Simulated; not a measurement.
# Sn2SeS3: properties of a relaxed candidate

Aim: for this structure of Sn2SeS3, compute bands, density of states and charges, tighten the relaxation and test it by its phonons.

Method: DFT PBE, scalar-relativistic, plane waves, PAW.

1 further run of the same task is left out (set aside as unsound or not needed). Runs told in other sessions of the task aren't counted.

## 1. The structure to begin with

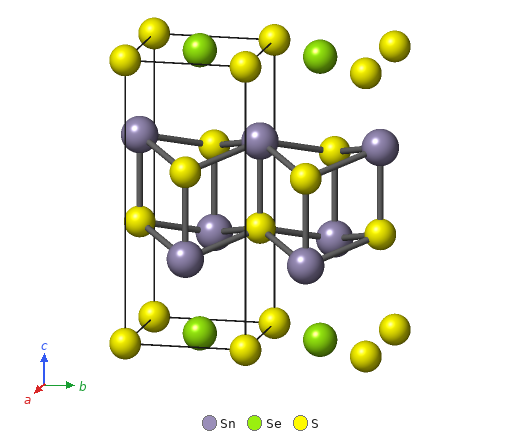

Start, viewed slightly off an axis; tin purple, selenium green, sulfur yellow. 1×2×1 cells are drawn. Atoms on the faces are drawn again on the opposite ones.

As a file:

```xyz
6
Lattice="3.8454 0.0000 0.0000 0.0000 3.8454 0.0000 0.0000 0.0000 9.0270" Properties=species:S:1:pos:R:3 pbc="T T T"
Sn    1.9227    0.0000    6.2348
Sn    0.0000    1.9227    2.7922
Se    1.9227    1.9227    0.0000
S     1.9227    0.0000    3.4646
S     0.0000    1.9227    5.5624
S     0.0000    0.0000    0.0000
```

It is the end of an earlier relaxation with the same method, from a database cell with other species swapped in; it is a trial structure. At a tolerance of 0.05 Å it has space group P-4m2 (No. 115); it has 22.25 Å³/atom, an uncorrected energy of -0.13 eV/atom over the elements.

## 2. Bands, states and charges

input.yaml

```yaml
crystal:
  lattice:
    - [3.8454294821, 0.0, 0.0]
    - [0.0, 3.8454294821, 0.0]
    - [0.0, 0.0, 9.0270285759]
  atoms:
    - { symbol: Sn, position: [0.5, 0.0, 0.6906802534] }
    - { symbol: Sn, position: [0.0, 0.5, 0.3093197466] }
    - { symbol: Se, position: [0.5, 0.5, 0.0] }
    - { symbol: S, position: [0.5, 0.0, 0.3838052405] }
    - { symbol: S, position: [0.0, 0.5, 0.6161947595] }
    - { symbol: S, position: [0.0, 0.0, 0.0] }
basis:
  ecutwfc: 420
kpoints:
  mp_grid: { grid: [10, 10, 4] }
  band_path:
    path:
      - [[0.0, 0.0, 0.0], [0.0, 0.5, 0.0], [0.5, 0.5, 0.0], [0.0, 0.0, 0.0], [0.0, 0.0, 0.5], [0.0, 0.5, 0.5], [0.5, 0.5, 0.5], [0.0, 0.0, 0.5]]
      - [[0.0, 0.5, 0.0], [0.0, 0.5, 0.5]]
      - [[0.5, 0.5, 0.0], [0.5, 0.5, 0.5]]
    npoints: 14
hamiltonian:
  xc: pbe
scf:
  occupations: { method: gaussian, width: 0.1 }
  n_extra_bands: 15
output:
  forces: true
  stress: true
  eigenvalues: true
  populations: true
  dos: { projected: true, de: 0.02, nscf_kmesh: { grid: [12, 12, 5] } }
  bader: true
  write_density: true
  write_potential: true
  elf: true
  volumetric_format: npy
```

Started as:

```bash
$ dft run input.yaml --threads 1 --pin off --max-ram 2560MiB --backend cpu --events-out ev --progress --plain --runs-dir out
```

Log:

```text
Warning: RAYON_NUM_THREADS=1 ignored (pool sized by the plan → 1); use --threads N
scf.n_extra_bands = 15 over 31 filled bands (N_el = 62.0): the run solves 46 bands
Engine: dft, x86_64-unknown-linux-gnu
Pseudopotentials: kind: paw
Pseudopotential: Sn, paw, valence charge 14, recommended cutoff 420 eV (normal), Sn.paw
Pseudopotential: Se, paw, valence charge 16, recommended cutoff 420 eV (normal), Se.paw
Pseudopotential: S, paw, valence charge 6, recommended cutoff 420 eV (normal), S.paw
Functional definition: PBE
  parameter kappa = 0.804
  parameter beta = 0.06672455060314922
  exchange = pbe_x(kappa = kappa, mu = beta*pi^2/3)
  correlation = pbe_c(beta = beta)
Crystal: 6 atoms, lattice volume = 133.486 Å³
Basis set: ecut = 420 eV, 2639 PW (Γ), exchange–correlation on 54×54×128 points (8 copies of the dense FFT grid, shifted against one another)
Bands: 46, of which v1, the nominal top of the filled ones, is band 31 counted from 1 (30 counted from 0)
Symmetry: 8 space group operations
Space group: P-4m2 (ITA 115), of the structure as read, at distance tolerance 5.1e-5 Å
k-points: 63 of 400 (time reversal used)
Non-local potential: Sn, projectors of the file, l = 0: 2, l = 1: 2, l = 2: 2, l = 3: 2
Non-local potential: Se, projectors of the file, l = 0: 2, l = 1: 2, l = 2: 3, l = 3: 1
Non-local potential: S, projectors of the file, l = 0: 2, l = 1: 2, l = 2: 2
PAW form: soft (Blöchl's): semilocal exchange-correlation on the pseudo side does not see the compensation charge
PAW one-centre angular grid: Sn, 590 points (default); XC on 64 Gauss nodes
PAW one-centre angular grid: Se, 590 points (default); XC on 64 Gauss nodes
PAW one-centre angular grid: S, 110 points (default); XC on 64 Gauss nodes
Initial density: superposition of atomic densities (neutral atoms: chi_scale 0, normalization atom), corrected by the library's trained network
Initial wavefunctions: pseudopotential atomic-orbital guess
Functional: x = pbe(κ = 0.804, μ = 0.2195149727645171), c = pbe(β = 0.06672455060314922)
SCF iter   1: F=—  HF=-20224.496834 eV  |F-HF|=—  |Δ(HF+E_count)|=         —  Δρ=3.47e-3  dr2=2.97e-2  ethr=1.77e-3  ⟨swp⟩=7.6  Hψ=13487  notcnv=0  defer=202
preconditioner: auto → Kerker (q_TF=auto, 2.401 Å⁻¹)  [metal: Δε(μ)=0.020 eV  Ē_g=17.335 eV  σ=0.100 eV  W_gap=0.11  n_scr=30 (ndim 8)  ℏωp=23.2 eV  f_vac=0.000  D(μ)=4.16/eV (n_scr^D=30)]
SCF iter   2: F=—  HF=-20224.493424 eV  |F-HF|=—  |Δ(HF+E_count)|=   3.41e-3  Δρ=1.93e-3  dr2=1.12e-2  ethr=4.80e-5  ⟨swp⟩=1.1  Hψ=3408  notcnv=0  defer=244
SCF iter   3: F=—  HF=-20224.492497 eV  |F-HF|=—  |Δ(HF+E_count)|=   9.27e-4  Δρ=4.55e-4  dr2=5.56e-4  ethr=1.81e-5  ⟨swp⟩=2.3  Hψ=3314  notcnv=0  defer=244
SCF iter   4: F=—  HF=-20224.492372 eV  |F-HF|=—  |Δ(HF+E_count)|=   1.25e-4  Δρ=2.28e-4  dr2=1.77e-4  ethr=8.97e-7  ⟨swp⟩=2.9  Hψ=4343  notcnv=0  defer=244
SCF iter   5: F=—  HF=-20224.492365 eV  |F-HF|=—  |Δ(HF+E_count)|=   7.19e-6  Δρ=9.36e-5  dr2=2.06e-5  ethr=2.86e-7  ⟨swp⟩=2.0  Hψ=4046  notcnv=0  defer=244
SCF iter   6: F=—  HF=-20224.492436 eV  |F-HF|=—  |Δ(HF+E_count)|=   7.12e-5  Δρ=4.79e-5  dr2=2.85e-6  ethr=3.32e-8  ⟨swp⟩=2.4  Hψ=4281  notcnv=0  defer=244
SCF iter   7: F=—  HF=-20224.492436 eV  |F-HF|=—  |Δ(HF+E_count)|=   4.50e-7  Δρ=1.04e-5  dr2=3.88e-7  ethr=4.60e-9  ⟨swp⟩=2.0  Hψ=4381  notcnv=0  defer=244
SCF iter   8: F=-20224.492436 eV  HF=-20224.492436 eV  |F-HF|=2.98e-8  |Δ(HF+E_count)|=   1.52e-9  Δρ=3.45e-6  dr2=4.38e-8  ethr=1.61e-10  ⟨swp⟩=15.4  Hψ=19503  notcnv=0
SCF 1 converged in 8 iterations: F = -20224.492436 eV  dr2 = 4.38e-8
NSCF: frozen V_eff on 129 k-points
NSCF: frozen V_eff on 84 k-points
SCF converged after 8 iterations
Free energy (F): -20224.492436 eV
Harris-Foulkes:  -20224.492436 eV  (|F-HF|=2.98e-8)
Internal energy: -20224.470658 eV  (E = F + TS)
E sigma→0 (E₀):  -20224.481547 eV
Entropy (-TS):   -0.021778 eV (-3.630 meV/atom)
Fermi energy:    8.571981 eV
--- Per-component energies (eV) ---
  E_band       = -554.773761
  E_kinetic    = 803.893059
  E_local      = -4631.650340  (includes V_loc(G=0)·N_el)
  E_nonlocal   = -572.933972
  E_hartree    = 2448.691559
  E_xc         = -1159.438923
  E_vxc        = -550.419531  (∫ρ·V_xc dr)
  E_paw        = -11981.222276  (= ΣΔE_a)
  E_vpaw       = -501.037643  (= ΣTr[D̂ρ^β])
  E_aug_tail   = -0.000610  (compensation charges beyond the density's cutoff)
  E_ewald      = -5131.809155
  E_smearing   = -0.021778  (= −TS)
  E_closure    = 0.000000  (closes the sum)
  Σ components = -20224.492436   (vs F -20224.492436, Δ=0.00e0)
--- Forces (eV/Å), atoms counted from 1 ---
  atom   1  Sn    -0.00000000     0.00000000     0.00144216
  atom   2  Sn    -0.00000000     0.00000000    -0.00144216
  atom   3  Se    -0.00000000     0.00000000     0.00000000
  atom   4  S     -0.00000000     0.00000000    -0.00072172
  atom   5  S     -0.00000000    -0.00000000     0.00072172
  atom   6  S      0.00000000     0.00000000    -0.00000000
  max |Σ_I F_I| component: 4.21e-17 eV/Å
--- Stress (GPa, compression-positive) ---
       -0.001961      -0.000000       0.000000
       -0.000000      -0.001961      -0.000000
        0.000000      -0.000000       0.006910
  P = ⅓ Tr σ = 0.0010 GPa (0.010 kbar)
--- Band table (eV; the first three rows and the last of 63) ---
  k-point 0: bands = ["-39.6248", "-39.6212", "-39.4478", "-39.4478", "-39.3888", "-12.7184", "-12.7169", "-12.7136", "-12.7043", "-12.6785", "-12.6784", "-12.6784", "-12.6769", "-12.6702", "-12.6702", "-6.2096", "-5.2933", "-3.8591", "-1.2579", "1.7983", "3.8753", "4.4883", "4.4883", "4.9998", "5.1582", "5.3341", "5.3341", "6.5115", "6.5115", "8.6393", "8.8519", "11.1476", "11.1476", "11.5702", "12.5529", "12.8205", "13.3639", "13.5629", "13.5629", "14.7636", "14.8026", "14.8026", "17.0224", "17.3917", "17.5845", "17.5845"]
  k-point 1: bands = ["-39.6248", "-39.6212", "-39.4478", "-39.4478", "-39.3888", "-12.7187", "-12.7169", "-12.7137", "-12.7040", "-12.6785", "-12.6783", "-12.6783", "-12.6769", "-12.6703", "-12.6703", "-6.1936", "-5.3377", "-3.8177", "-1.2579", "1.9434", "3.1690", "4.5092", "4.5092", "5.1413", "5.2837", "5.2837", "5.8995", "6.5478", "6.5478", "8.6396", "8.8546", "10.5773", "11.1498", "11.1498", "12.4629", "12.6363", "13.6748", "13.6748", "14.4551", "14.5114", "14.5114", "14.5631", "17.4071", "17.5018", "17.5199", "17.5199"]
  k-point 2: bands = ["-39.6248", "-39.6212", "-39.4478", "-39.4478", "-39.3888", "-12.7189", "-12.7168", "-12.7137", "-12.7037", "-12.6785", "-12.6783", "-12.6783", "-12.6769", "-12.6703", "-12.6703", "-6.1763", "-5.3817", "-3.7779", "-1.2579", "2.3961", "2.4007", "4.5322", "4.5322", "5.1386", "5.2331", "5.2331", "6.5820", "6.5820", "6.6963", "8.6601", "8.7553", "9.7612", "11.1521", "11.1521", "12.3014", "12.7328", "13.9727", "13.9727", "14.0601", "14.0601", "14.3303", "15.1765", "17.4240", "17.5199", "17.5199", "18.0415"]
  k-point 62: bands = ["-39.6240", "-39.6214", "-39.4479", "-39.4479", "-39.3885", "-12.7357", "-12.7357", "-12.6930", "-12.6912", "-12.6817", "-12.6800", "-12.6773", "-12.6773", "-12.6532", "-12.6532", "-3.8813", "-3.5154", "-3.4635", "-3.4635", "2.0371", "2.0371", "2.9286", "2.9464", "3.3860", "3.3860", "4.5407", "4.5452", "6.4757", "6.4757", "6.6528", "6.7980", "11.9224", "11.9224", "12.5840", "12.5840", "13.0659", "13.0902", "13.0906", "13.2955", "15.1882", "15.1882", "17.4228", "17.4393", "19.1288", "19.3162", "20.7996"]
--- Löwdin populations: 6 sites ---
  site symbol       q [e]
     0     Sn     13.4811
     1     Sn     13.4811
     2     Se     15.9524
     3      S      6.3243
     4      S      6.3243
     5      S      6.1988
  spilling = 0.003836 (of n_electrons = 62.000000)
--- Bader charges: 6 sites ---
  site symbol  charge [e]  shift [e]
     0     Sn      1.1240     0.0003
     1     Sn      1.1240     0.0003
     2     Se     -0.0492     0.0000
     3      S     -0.8926     0.0003
     4      S     -0.8926     0.0003
     5      S     -0.4135     0.0000
  estimated error of the sums over rays = 4.7e-4 e
```

Wall time 4.6 min (1 thread of Intel Xeon at 2.50GHz (Skylake/Cascade Lake), shared host); peak memory 0.76 GiB.

Site by site:

```tsv
atom	Löwdin electrons	Bader charge (e)	Bader volume (Å³)
Sn1	13.48	+1.12	20.0
Sn2	13.48	+1.12	20.0
Se3	15.95	-0.05	23.7
S4	6.32	-0.89	23.6
S5	6.32	-0.89	23.6
S6	6.20	-0.41	22.5
```

The Löwdin counts miss 0.24 of the 62 electrons, which the atomic orbitals do not span, so they are no charges.

From bands.tsv, the levels nearest the Fermi level at the path's corners, in eV from the Fermi level:

```tsv
point	band 28	band 29	band 30	band 31	band 32	band 33	band 34	band 35
Γ	-2.06	-2.06	0.07	0.28	2.58	2.58	3.00	3.98
X	-1.71	-1.50	-1.47	-1.24	0.31	0.36	2.25	2.25
M	-1.72	-1.72	-1.62	-1.42	2.54	2.54	3.40	3.44
Γ	-2.06	-2.06	0.07	0.28	2.58	2.58	3.00	3.98
Z	-1.99	-1.88	0.09	0.18	1.19	2.58	2.58	3.73
R	-1.60	-1.56	-1.19	-1.13	-0.03	-0.02	2.43	2.49
A	-2.10	-2.10	-1.92	-1.77	3.35	3.35	4.01	4.01
Z	-1.99	-1.88	0.09	0.18	1.19	2.58	2.58	3.73
X	-1.71	-1.50	-1.47	-1.24	0.31	0.36	2.25	2.25
R	-1.60	-1.56	-1.19	-1.13	-0.03	-0.02	2.43	2.49
M	-1.72	-1.72	-1.62	-1.42	2.54	2.54	3.40	3.44
A	-2.10	-2.10	-1.92	-1.77	3.35	3.35	4.01	4.01
```

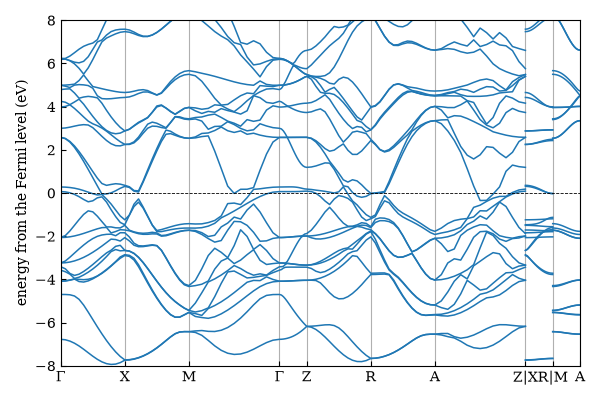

Bands along the path. Deeper bands lie below the window drawn.

States per cell in windows of 1 eV, from dos.tsv and pdos.tsv (zero at the Fermi level):

```
from  to  total  Sn 5s  Sn 5p  Se 4p  S 3p
  -8  -7   1.99   1.13   0.05   0.04  0.68
  -7  -6   1.63   0.82   0.06   0.11  0.49
  -6  -5   1.45   0.23   0.18   0.32  0.65
  -5  -4   3.10   0.09   0.56   0.63  1.70
  -4  -3   3.73   0.11   0.71   0.58  2.17
  -3  -2   4.41   0.18   0.60   0.59  2.87
  -2  -1   4.60   0.29   0.32   0.80  3.05
  -1   0   3.04   0.40   0.21   0.78  1.51
   0   1   1.76   0.29   0.09   0.45  0.84
   1   2   1.05   0.02   0.22   0.36  0.37
   2   3   3.51   0.04   1.77   0.53  0.77
   3   4   3.96   0.03   2.17   0.39  0.86
   4   5   4.42   0.05   2.32   0.09  0.93
   5   6   1.71   0.01   0.84   0.04  0.33
```

A further 38 or so states lie below the table's range.

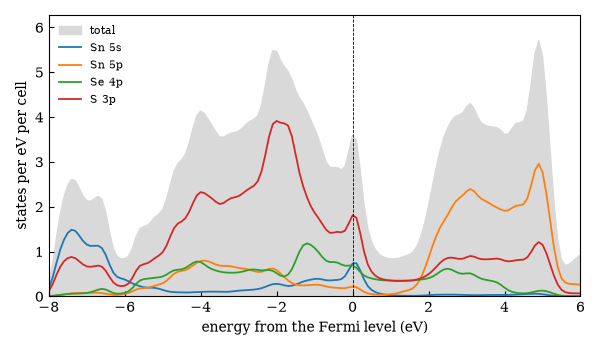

Total and projected density of states, smoothed over about 0.40 eV.

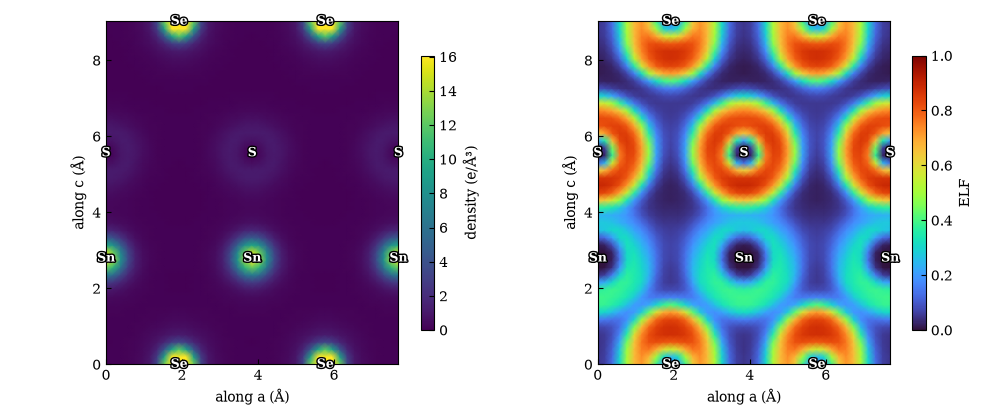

Density (left) and ELF (right) in a lattice plane of the grid's cell (edges 3.85 and 9.03 Å, at 0.500 of the third edge), which holds Sn and Se and S. Only atoms in the plane are labelled; the density scale stops at 16.06 e/Å³. Both are smooth fields of the valence electrons: close to the nuclei they are not physical.

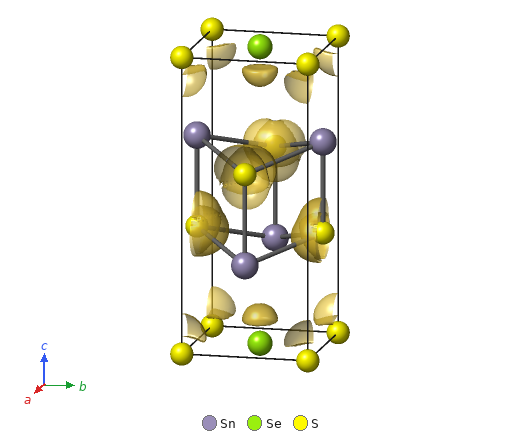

Surface of ELF = 0.83, drawn in one cell.

Outside the cores ELF peaks at 0.93 beside S, off the lines to its neighbours, 0.8 Å from S; 0.89 in the shell around S, 0.9 Å from S; 0.88 beside Se, off the lines to its neighbours, 1.0 Å from Se.

[end of part 1 of 3]
